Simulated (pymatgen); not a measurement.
# RbMnF₃ seen with X-rays and with neutrons

RbMnF₃ (space group Pm3̄m, No. 221), a = 4.232 Å (computed by DFT). Both patterns were computed from this one structure by kinematic theory, for X-rays of 0.3542 Å and neutrons of 1.594 Å (nuclear scattering alone). The axis d doesn’t depend on the wavelength, so lines of the same planes stand at the same place.

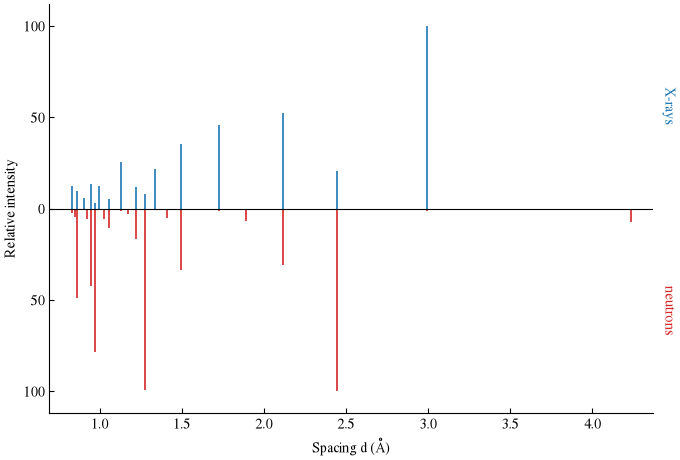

In the range that both cover, (110) (d = 2.993 Å) is the strongest line with X-rays and (111) (d = 2.444 Å) with neutrons. (311) goes from 8 % with X-rays to 99 % with neutrons. (110) goes from 100 % with X-rays to 2 % with neutrons. X-rays scatter from electrons, so Rb with 37 of them outweighs F with 9, and the atoms' scattering falls off towards small d. Neutrons scatter from nuclei, without such a fall-off, and with scattering lengths that have nothing to do with the number of electrons: 7.1 fm for Rb, −3.7 fm for Mn and 5.7 fm for F. The negative sign of Mn means a phase opposite to that of the other nuclei. Both patterns are scaled to their strongest line in the range shown; lines under about 1 % are missing.

What the underlying runs cost (pymatgen, RbMnF3), all on 1 thread of Arm Neoverse V1, shared host:

| run | wall time |
| --- | --- |
| X-ray powder pattern | 1.6 s |
| neutron powder pattern | 1.6 s |
